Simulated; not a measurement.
## C₈H₁₈As₂N₂Ni: geometry relaxation (part 1 of 2)

- system: C₈H₁₈As₂N₂Ni (trans-Ni(CN)2(AsMe3)2)
- method: RKS PBE-D4/def2-SVP

The geometry: GFN2-xTB start.

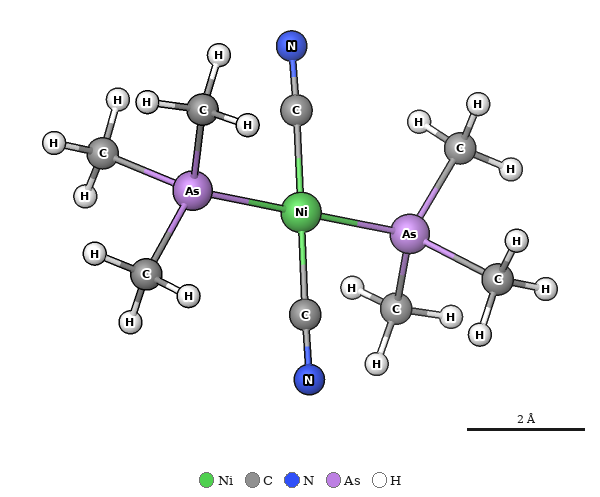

**Figure 1.** The starting structure (ball-and-stick view, seen at a tilt). Sticks mark near contacts. Bond lengths as drawn: As–C 1.95 Å, As–Ni 2.27 to 2.28 Å, C–H 1.09 Å, C–N 1.15 Å and C–Ni 1.83 Å.

**Input**
```yaml
crystal:
  periodic: [false, false, false]
  atoms:
    - {symbol: Ni, position_ang: [-0.002730, -0.001070, -0.007050]}
    - {symbol: C, position_ang: [1.821560, -0.109020, -0.035590]}
    - {symbol: N, position_ang: [2.971040, -0.207620, -0.039130]}
    - {symbol: As, position_ang: [0.038890, 2.273830, -0.015730]}
    - {symbol: C, position_ang: [-1.013360, 3.141110, -1.408790]}
    - {symbol: C, position_ang: [-0.712680, 3.101200, 1.580740]}
    - {symbol: C, position_ang: [1.731640, 3.230470, -0.173610]}
    - {symbol: H, position_ang: [-0.949920, 4.226510, -1.302600]}
    - {symbol: H, position_ang: [-2.053030, 2.822650, -1.324180]}
    - {symbol: H, position_ang: [-0.639930, 2.854720, -2.393400]}
    - {symbol: H, position_ang: [-1.746060, 2.774400, 1.704160]}
    - {symbol: H, position_ang: [-0.143040, 2.799410, 2.461570]}
    - {symbol: H, position_ang: [-0.680090, 4.189040, 1.487360]}
    - {symbol: H, position_ang: [2.391410, 2.945690, 0.646890]}
    - {symbol: H, position_ang: [2.221730, 2.958090, -1.109270]}
    - {symbol: H, position_ang: [1.562460, 4.309400, -0.150840]}
    - {symbol: C, position_ang: [-1.827180, 0.110480, 0.039610]}
    - {symbol: N, position_ang: [-2.974870, 0.219120, 0.078900]}
    - {symbol: As, position_ang: [-0.041140, -2.274910, -0.003140]}
    - {symbol: C, position_ang: [0.891550, -3.118580, 1.486360]}
    - {symbol: C, position_ang: [-1.739060, -3.235820, 0.023960]}
    - {symbol: C, position_ang: [0.844310, -3.122010, -1.518940]}
    - {symbol: H, position_ang: [0.845560, -4.205500, 1.387050]}
    - {symbol: H, position_ang: [0.431740, -2.824270, 2.431300]}
    - {symbol: H, position_ang: [1.932480, -2.792630, 1.487870]}
    - {symbol: H, position_ang: [-2.306950, -2.951750, 0.910940]}
    - {symbol: H, position_ang: [-2.328260, -2.964620, -0.853110]}
    - {symbol: H, position_ang: [-1.566940, -4.314000, 0.029610]}
    - {symbol: H, position_ang: [0.355920, -2.827800, -2.449680]}
    - {symbol: H, position_ang: [1.885220, -2.797780, -1.553460]}
    - {symbol: H, position_ang: [0.799710, -4.208740, -1.417790]}
basis:
  gaussian: {orbitals: def2-SVP}
hamiltonian: {xc: pbe, dispersion: d4}
scf: {lower_state_search: "off"}
output: {orbitals: {seedname: orbitals}}
relax: {f_tol: 0.03, max_steps: 70}
```

Run on 4 threads of Arm Neoverse V1, 23 GiB of memory available, shared host.

Command:
```bash
dft run in.yaml --threads 4 --pin off --events-out ev --progress --plain --max-ram 9574MiB
```

**The program's output**
```
Functional definition: PBE
  name "PBE"
  cite "Perdew, Burke & Ernzerhof, Phys. Rev. Lett. 77, 3865 (1996) doi:10.1103/PhysRevLett.77.3865"
  parent pbe
  parameter kappa = 0.804
  parameter beta = 0.06672455060314922
  exchange = pbe_x(kappa = kappa, mu = beta*pi^2/3)
  correlation = pbe_c(beta = beta)
these checks for a lower state are left out or cut short: stability, starts, cluster_reference, orbital_swaps, neighbouring_geometries, increment
3770 factors; their error is unknown
mean field evaluation 1: about -174189.4343 eV, gradient 1.3e2 eV
mean field evaluation 2: about -174111.6475 eV, gradient 2.2e2 eV
mean field evaluation 4: about -174220.3112 eV, gradient 6.3e1 eV
mean field evaluation 8: about -174229.2342 eV, gradient 7.2e-1 eV
mean field evaluation 16: about -174229.0609 eV, gradient 9.4e-3 eV
mean field -174229.06086890 eV, -6402.7998902328 hartree, gradient 4.5e-6 eV, S^2 0.000000; 0 other end points of the search recorded, 0 dependent functions left out
the calculation of the forces begins
reference -174229.06093750 eV, -6402.7998927539 hartree; 87, 87 occupied and 238, 238 virtual orbitals, 3770 factors
relax step   1: F+E_penalty+E_count = -174230.18488148 eV  Δ(F+E_penalty+E_count) = +0.000e0 eV  max|allowed force component| = 3.437e0 eV/Å  Δτ_max = 0.0000 Å  (24 SCF iters, accepted)
these checks for a lower state are left out or cut short: stability, starts, cluster_reference, orbital_swaps, neighbouring_geometries, increment
3770 factors; their error is unknown
mean field evaluation 32: about -174229.2684 eV, gradient 1.3e-3 eV
mean field -174229.26843933 eV, -6402.8075183055 hartree, gradient 2.3e-6 eV, S^2 0.000000; 0 other end points of the search recorded, 0 dependent functions left out
the calculation of the forces begins
reference -174229.26850725 eV, -6402.8075208016 hartree; 87, 87 occupied and 238, 238 virtual orbitals, 3770 factors
relax step   2: F+E_penalty+E_count = -174230.39804540 eV  Δ(F+E_penalty+E_count) = -2.132e-1 eV  max|allowed force component| = 1.928e-1 eV/Å  Δτ_max = 0.1290 Å  (22 SCF iters, accepted)
these checks for a lower state are left out or cut short: stability, starts, cluster_reference, orbital_swaps, neighbouring_geometries, increment
3770 factors; their error is unknown
mean field -174229.27642293 eV, -6402.8078116973 hartree, gradient 1.0e-6 eV, S^2 0.000000; 0 other end points of the search recorded, 0 dependent functions left out
the calculation of the forces begins
reference -174229.27649070 eV, -6402.8078141880 hartree; 87, 87 occupied and 238, 238 virtual orbitals, 3770 factors
relax step   3: F+E_penalty+E_count = -174230.40642669 eV  Δ(F+E_penalty+E_count) = -8.381e-3 eV  max|allowed force component| = 2.613e-1 eV/Å  Δτ_max = 0.0326 Å  (24 SCF iters, accepted)
these checks for a lower state are left out or cut short: stability, starts, cluster_reference, orbital_swaps, neighbouring_geometries, increment
3770 factors; their error is unknown
mean field -174229.27854288 eV, -6402.8078896044 hartree, gradient 1.0e-6 eV, S^2 0.000000; 0 other end points of the search recorded, 0 dependent functions left out
the calculation of the forces begins
reference -174229.27861066 eV, -6402.8078920950 hartree; 87, 87 occupied and 238, 238 virtual orbitals, 3770 factors
relax step   4: F+E_penalty+E_count = -174230.40887260 eV  Δ(F+E_penalty+E_count) = -2.446e-3 eV  max|allowed force component| = 7.074e-2 eV/Å  Δτ_max = 0.0084 Å  (25 SCF iters, accepted)
these checks for a lower state are left out or cut short: stability, starts, cluster_reference, orbital_swaps, neighbouring_geometries, increment
3770 factors; their error is unknown
mean field -174229.27867240 eV, -6402.8078943641 hartree, gradient 1.8e-6 eV, S^2 0.000000; 0 other end points of the search recorded, 0 dependent functions left out
the calculation of the forces begins
reference -174229.27874016 eV, -6402.8078968543 hartree; 87, 87 occupied and 238, 238 virtual orbitals, 3770 factors
relax step   5: F+E_penalty+E_count = -174230.40901577 eV  Δ(F+E_penalty+E_count) = -1.432e-4 eV  max|allowed force component| = 1.281e-2 eV/Å  Δτ_max = 0.0056 Å  (16 SCF iters, accepted)
```

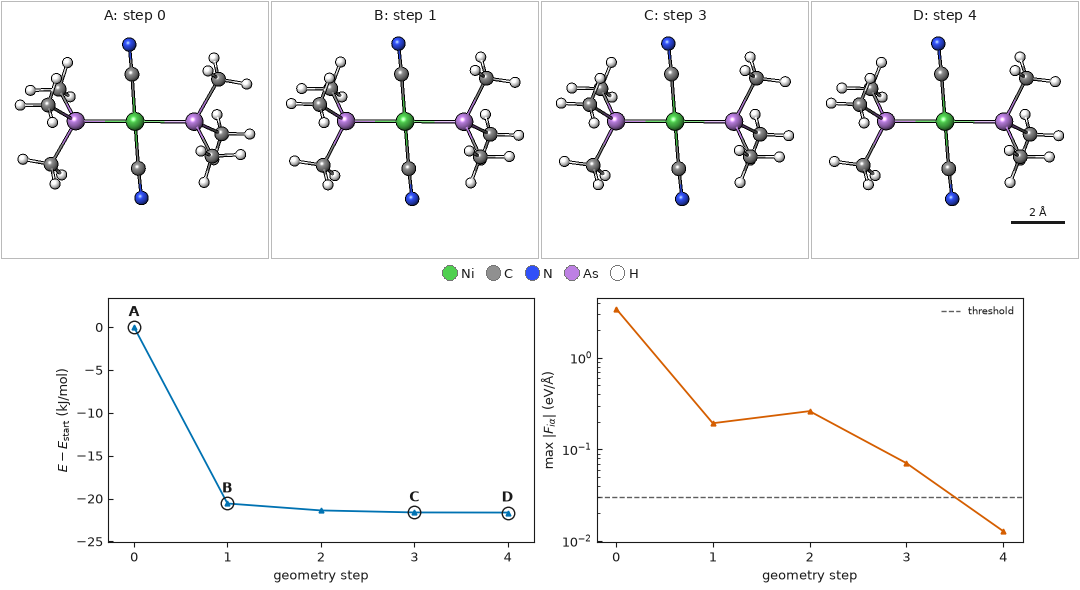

**Figure 2.** Frames of the relaxation (ball-and-stick view, seen at a tilt) above the curves, on which the letters mark them (the first geometry is step 0 here and step 1 in the log).

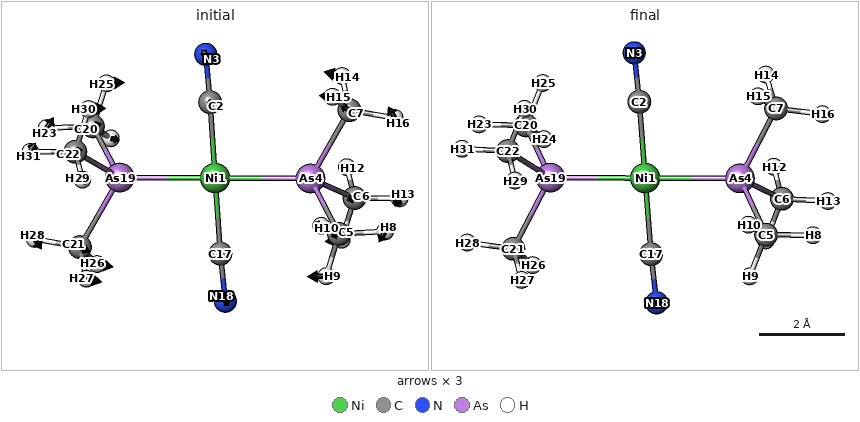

**Figure 3.** Before (left) and after (right) the relaxation, at one scale (ball-and-stick view, seen at a tilt). The black arrows give the displacements, magnified 3 times. Over 4 geometry steps the energy falls by 21.6 kJ/mol. Largest force component: 3.4 eV/Å at the start, 0.013 eV/Å at the end. The largest moves after the best rigid fit, 0.16 Å, are those of H9 and H14. Largest moves by element: H 0.16 Å, C 0.09 Å, N 0.06 Å, As 0.01 Å. Ni stays in place. Among the contacts that change: C17–N18 1.153 → 1.183 Å, C20–H23 1.092 → 1.107 Å, Ni1–C17 1.828 → 1.843 Å, Ni1–As4 2.275 → 2.263 Å. Among the angles that change: C5–As4–C7 101.1° → 103.8°, Ni1–As4–C7 120.4° → 118.2°. (Atoms are counted from 1 in the order of the input.)

```
Total energy: -174230.40908353 eV, -6402.8494362069 hartree
Atom 0 at    -0.002614    -0.000392    -0.011357 Å, force    -0.001467    -0.001871    -0.004836 eV/Å
Atom 1 at     1.835573    -0.125693    -0.051886 Å, force     0.012407     0.012811     0.002070 eV/Å
Atom 2 at     3.012548    -0.241656    -0.065295 Å, force    -0.002708    -0.008364    -0.003074 eV/Å
Atom 3 at     0.040239     2.262185    -0.014623 Å, force     0.004185     0.001547     0.000285 eV/Å
Atom 4 at    -1.031937     3.075619    -1.429442 Å, force     0.000825    -0.000048     0.000105 eV/Å
Atom 5 at    -0.736629     3.035436     1.601747 Å, force    -0.003496     0.000897    -0.001691 eV/Å
Atom 6 at     1.770521     3.151802    -0.172061 Å, force    -0.008059     0.002601     0.005343 eV/Å
Atom 7 at    -1.037094     4.178064    -1.325120 Å, force    -0.000341    -0.000945    -0.001656 eV/Å
Atom 8 at    -2.057256     2.668550    -1.342240 Å, force     0.002129     0.000757     0.000517 eV/Å
Atom 9 at    -0.610269     2.793690    -2.412919 Å, force     0.000415     0.000884     0.001030 eV/Å
Atom 10 at    -1.764131     2.636377     1.699694 Å, force     0.001968    -0.000621    -0.000761 eV/Å
Atom 11 at    -0.137833     2.723919     2.478521 Å, force    -0.000562     0.000160    -0.000949 eV/Å
Atom 12 at    -0.754088     4.140525     1.531706 Å, force     0.000263    -0.001329     0.001526 eV/Å
Atom 13 at     2.424135     2.795860     0.646098 Å, force     0.000380    -0.001356    -0.002612 eV/Å
Atom 14 at     2.234535     2.850972    -1.130076 Å, force     0.000774    -0.000457     0.000920 eV/Å
Atom 15 at     1.650779     4.251761    -0.128418 Å, force     0.001642    -0.001887    -0.000808 eV/Å
Atom 16 at    -1.840353     0.125392     0.048319 Å, force    -0.009867    -0.005464     0.006056 eV/Å
Atom 17 at    -3.015976     0.246218     0.094886 Å, force     0.001828     0.003648    -0.001582 eV/Å
Atom 18 at    -0.042627    -2.262708    -0.002713 Å, force    -0.003983    -0.002637    -0.001948 eV/Å
Atom 19 at     0.912747    -3.049779     1.507608 Å, force     0.000601     0.001444    -0.000556 eV/Å
Atom 20 at    -1.778177    -3.155520     0.025979 Å, force     0.009032    -0.002170     0.001376 eV/Å
Atom 21 at     0.865641    -3.058517    -1.537441 Å, force     0.001345    -0.002521     0.002101 eV/Å
Atom 22 at     0.927967    -4.153793     1.422327 Å, force     0.000256     0.001188     0.001581 eV/Å
Atom 23 at     0.413173    -2.752716     2.449199 Å, force     0.000191    -0.000448    -0.001001 eV/Å
Atom 24 at     1.941968    -2.643340     1.495806 Å, force    -0.001909    -0.000317    -0.000689 eV/Å
Atom 25 at    -2.331339    -2.819889     0.923052 Å, force    -0.000764     0.001340    -0.001811 eV/Å
Atom 26 at    -2.352425    -2.835969    -0.863724 Å, force    -0.000833     0.000698     0.001600 eV/Å
Atom 27 at    -1.652700    -4.255678     0.033685 Å, force    -0.001716     0.001791    -0.000287 eV/Å
Atom 28 at     0.339211    -2.763922    -2.465074 Å, force     0.000002    -0.000527     0.000963 eV/Å
Atom 29 at     1.895689    -2.654557    -1.557944 Å, force    -0.002274     0.000152     0.000453 eV/Å
Atom 30 at     0.880703    -4.162239    -1.448285 Å, force    -0.000262     0.001044    -0.001665 eV/Å
Dipole moment:     0.001449    -0.002332    -0.008336 e Å
Checks for a lower state left out: stability, starts, cluster_reference, orbital_swaps, neighbouring_geometries, increment
```

Timing: the PBE-D4/def2-SVP relaxation behind this (31 atoms in its input) took 44 s (wall time) on 4 threads of Arm Neoverse V1. The machine was shared, and the program was a development build.
